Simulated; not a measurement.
# W: energy landscapes, part 2 of 2

Aim: for W, get the zone-centre phonons and freeze in mode 4 at growing amplitude.

DFT PBE, scalar-relativistic, plane waves, PAW. The steps go on from the part before.

### Step 11. x = 0.045 Å

The COD cell was measured well above room temperature, so it is larger than a cold one.

Input file input.yaml:

```yaml
crystal:
  lattice:
    - [0.0, -3.1946, 0.0]
    - [-3.1946, 0.0, 0.0]
    - [0.0, 0.0, -3.1946]
  atoms:
    - { symbol: W, position: [0.4918672879, 0.4918672879, 0.4918672879] }
    - { symbol: W, position: [0.0081327121, 0.0081327121, 0.0081327121] }
basis:
  ecutwfc: 420
kpoints:
  mp_grid: { grid: [16, 16, 16] }
hamiltonian:
  xc: pbe
scf:
  occupations: { method: gaussian, width: 0.15 }
output:
  forces: true
  stress: true
  eigenvalues: true
```

Started as:

```bash
> dft run input.yaml --threads 2 --pin off --max-ram 5120MiB --backend cpu --events-out ev --progress --plain --runs-dir out
```

The log of the run (excerpt; [...] marks lines left out):

```text
Warning: RAYON_NUM_THREADS=2 ignored (pool sized by the plan → 2); use --threads N
[...]
Pseudopotentials: kind: paw
Pseudopotential: W, paw, valence charge 14, recommended cutoff 420 eV (normal), W.paw
Functional definition: PBE
[...]
Crystal: 2 atoms, lattice volume = 32.602 Å³
Basis set: ecut = 420 eV, 619 PW (Γ), exchange–correlation on 48×48×48 points (8 copies of the dense FFT grid, shifted against one another)
Bands: 18, of which v1, the nominal top of the filled ones, is band 14 counted from 1 (13 counted from 0)
Symmetry: 12 space group operations
Space group: R-3m (ITA 166), of the structure as read, at distance tolerance 3.2e-5 Å
k-points: 417 of 4096
[...]
SCF iter   1: F=—  HF=-20769.607852 eV  |F-HF|=—  |Δ(HF+E_count)|=         —  Δρ=1.85e-3  dr2=5.06e-4  ethr=1.77e-3  ⟨swp⟩=5.0  Hψ=30612  notcnv=0
[...]
SCF iter   6: F=-20769.608707 eV  HF=-20769.608707 eV  |F-HF|=3.07e-9  |Δ(HF+E_count)|=   5.79e-8  Δρ=4.20e-6  dr2=3.80e-9  ethr=3.57e-10  ⟨swp⟩=4.6  Hψ=24919  notcnv=0
[...]
SCF converged after 6 iterations
Free energy (F): -20769.608707 eV
[...]
E sigma→0 (E₀):  -20769.602260 eV
Entropy (-TS):   -0.012894 eV (-6.447 meV/atom)
Fermi energy:    21.887651 eV
[...]
--- Forces (eV/Å), atoms counted from 1 ---
  atom   1  W     -0.47639723    -0.47639723    -0.47639723
  atom   2  W      0.47639723     0.47639723     0.47639723
[...]
--- Stress (GPa, compression-positive) ---
       -2.292882       0.166079       0.166079
        0.166079      -2.292882       0.166079
        0.166079       0.166079      -2.292882
  P = ⅓ Tr σ = -2.2929 GPa (-22.929 kbar)
--- Band table (eV; the first three rows and the last of 417) ---
  k-point 0: bands = ["-52.2193", "-52.0059", "-16.7017", "-16.6881", "-16.6881", "-15.8620", "-15.8620", "-15.8417", "12.4458", "16.2990", "16.2990", "20.6923", "20.7489", "20.7489", "24.0603", "24.0603", "26.8061", "26.8061"]
[...]
```

Wall time 12 s (2 threads of Intel Xeon at 2.50GHz (Skylake/Cascade Lake), shared host); peak memory 0.49 GiB.

### Step 12. At x = 0.015 Å

input.yaml: that of step 11 with these lines changed.

```diff
@@ -6,4 +6,4 @@
   atoms:
-    - { symbol: W, position: [0.4918672879, 0.4918672879, 0.4918672879] }
-    - { symbol: W, position: [0.0081327121, 0.0081327121, 0.0081327121] }
+    - { symbol: W, position: [0.497289096, 0.497289096, 0.497289096] }
+    - { symbol: W, position: [0.002710904, 0.002710904, 0.002710904] }
 basis:
```

Started as:

```bash
> dft run input.yaml --threads 2 --pin off --max-ram 5120MiB --backend cpu --events-out ev --progress --plain --runs-dir out
```

The log of the run (excerpt; [...] marks lines left out):

```text
Warning: RAYON_NUM_THREADS=2 ignored (pool sized by the plan → 2); use --threads N
[...]
[... 3 set-up lines as earlier in the session ...]
[...]
Crystal: 2 atoms, lattice volume = 32.602 Å³
Basis set: ecut = 420 eV, 619 PW (Γ), exchange–correlation on 48×48×48 points (8 copies of the dense FFT grid, shifted against one another)
Bands: 18, of which v1, the nominal top of the filled ones, is band 14 counted from 1 (13 counted from 0)
[... 2 set-up lines as earlier in the session ...]
k-points: 417 of 4096
[...]
SCF iter   1: F=—  HF=-20769.640824 eV  |F-HF|=—  |Δ(HF+E_count)|=         —  Δρ=1.58e-3  dr2=3.09e-4  ethr=1.77e-3  ⟨swp⟩=5.0  Hψ=30481  notcnv=0
[...]
SCF iter   6: F=-20769.641732 eV  HF=-20769.641732 eV  |F-HF|=6.80e-10  |Δ(HF+E_count)|=   8.60e-8  Δρ=2.71e-6  dr2=1.23e-9  ethr=3.57e-10  ⟨swp⟩=4.8  Hψ=25186  notcnv=0
[...]
SCF converged after 6 iterations
Free energy (F): -20769.641732 eV
[...]
E sigma→0 (E₀):  -20769.634892 eV
Entropy (-TS):   -0.013680 eV (-6.840 meV/atom)
Fermi energy:    21.933220 eV
[...]
--- Forces (eV/Å), atoms counted from 1 ---
  atom   1  W     -0.15949130    -0.15949130    -0.15949130
  atom   2  W      0.15949130     0.15949130     0.15949130
[...]
--- Stress (GPa, compression-positive) ---
       -2.950344       0.011240       0.011240
        0.011240      -2.950344       0.011240
        0.011240       0.011240      -2.950344
  P = ⅓ Tr σ = -2.9503 GPa (-29.503 kbar)
--- Band table (eV; the first three rows and the last of 417) ---
  k-point 0: bands = ["-52.2265", "-52.0176", "-16.6958", "-16.6945", "-16.6945", "-15.8667", "-15.8667", "-15.8643", "12.4419", "16.2989", "16.2989", "20.7199", "20.7261", "20.7261", "24.0966", "24.0966", "26.8676", "26.8676"]
[...]
```

It took 12 s on 2 threads of Intel Xeon at 2.50GHz (Skylake/Cascade Lake), shared host; peak memory 0.49 GiB.

### Step 13. The scan collected

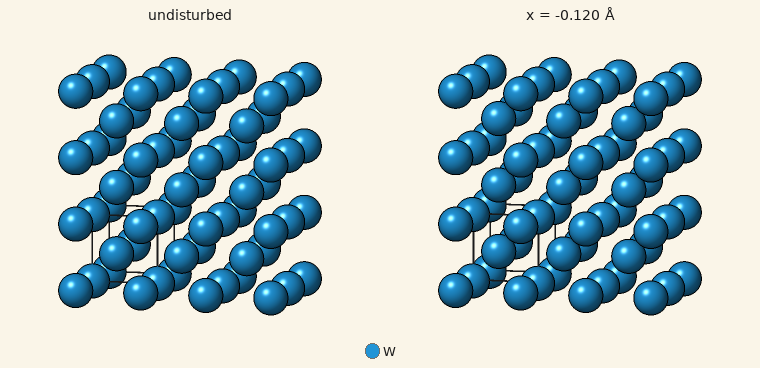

The undisturbed cell and the costliest point of the scan, at one scale, with neighbouring cells.

All points in order; energies are free energies above the reference cell:

```
 x (Å)  ΔE (meV/cell)  force along the mode (eV/Å)  pressure (GPa)
-0.120          273.4                        4.729             2.5
-0.060           66.2                        2.219            -1.7
 0.000            0.0                        0.000            -3.0
 0.015            4.1                       -0.553            -3.0
 0.030           16.6                       -1.101            -2.7
 0.045           37.2                       -1.650            -2.3
 0.075          104.0                       -2.828            -0.9
 0.090          151.0                       -3.446             0.0
 0.105          207.4                       -4.074             1.1
```

Not run, since symmetry makes them alike: 0.120 repeats -0.120, -0.090 repeats 0.090, 0.060 repeats -0.060, -0.030 repeats 0.030. Energy, pressure and gap are the same there.

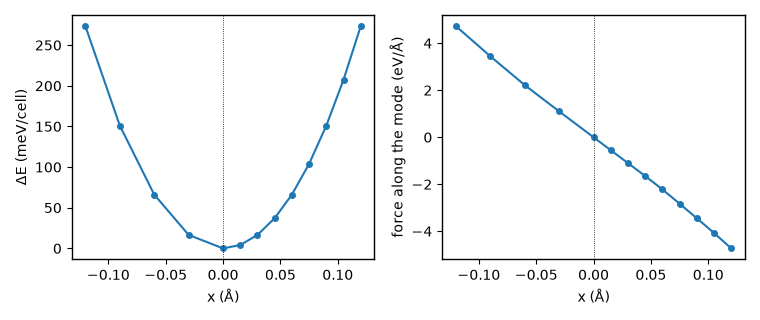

ΔE and force along the mode along the scan; points alike by symmetry are filled in.

### Step 14. What came out

The summary covers parts 1 to 2.

```
                                                               quantity                 value
                                                                  modes  6 from 0 to 165 cm⁻¹
                   harmonic wavenumber of the mode (freezing in a mode)              165 cm⁻¹
the same from the force at an amplitude of 0.015 Å (freezing in a mode)              165 cm⁻¹
```

In words: Normal modes: the cell is stable against its own zone-centre modes, which says nothing of other wave vectors. Freezing in a mode: the force at the smallest amplitude gives 165 cm⁻¹ against 165 cm⁻¹ from the phonon run, so the curve is close to a parabola there. No sampled point lies below the undisturbed cell. The runs treat W without spin-orbit coupling.
